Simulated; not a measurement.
# Atoms in YScO₃

YScO₃ in the orthorhombic space group Pnma, a = 5.683 Å, b = 7.870 Å and c = 5.390 Å. This is the relaxed structure, by PBEsol.

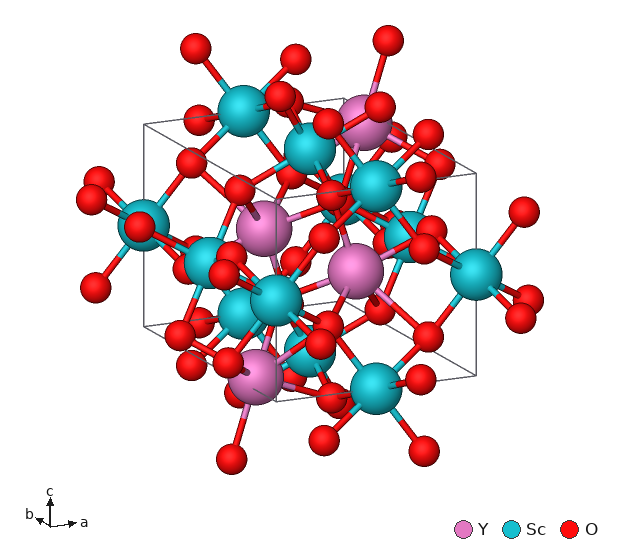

Thin lines mark the conventional cell. Atoms beyond the cell are drawn where they complete the neighbours of those inside.

Around each Y lie six O, four at 2.21–2.30 Å and two at 2.52 Å. Each Sc has six O neighbours, 2.07–2.11 Å away, at the corners of an octahedron. The ScO₆ octahedra share corners with one another. Each O is bound to two Sc and two Y. The bonds link all atoms into one three-dimensional net.

The conventional cell holds 4 formula units in 241.1 Å³, which makes a density of 5.01 g/cm³. The run says nothing on whether this crystal structure is the stable one.

Run time: 81 s on 4 threads of Arm Neoverse V2, shared host (cell relaxation, PBEsol, YScO3, 20 atoms, k-mesh 5×4×5, cutoff 420 eV).
